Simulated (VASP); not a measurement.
# The band structure of Mg₂Sn, by element

Mg₂Sn in the cubic space group Fm3̄m, with a = 6.739 Å. Calculated in VASP with the TB-mBJ functional and spin–orbit coupling (a plane-wave cutoff of 350 eV and 6 × 6 × 6 k-points). The size of the dots shows how much of each state lies on each element, as shares of the weight projected on atoms.

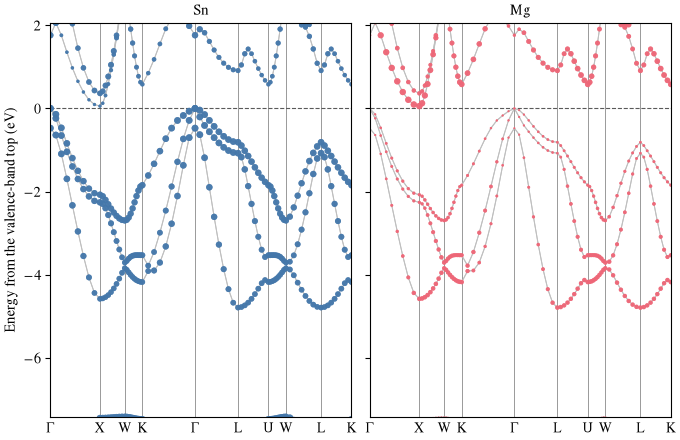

At the valence-band top, at Γ, 92 % of the weight lies on Sn and 8 % on Mg. At the conduction-band bottom, at X, 79 % of the weight lies on Mg and 21 % on Sn. Along this path the valence-band top lies at Γ and the conduction-band bottom at X. That makes an indirect gap of 0.06 eV. Vertical transitions start at 1.72 eV, at L.

The run (VASP, SCF and bands, TB-mBJ, spin-orbit, Mg2Sn, 3 atoms, k-mesh 6×6×6, cutoff 350 eV) took 2.8 min on 4 MPI ranks of AMD EPYC 7R43 (Zen 3), shared host.
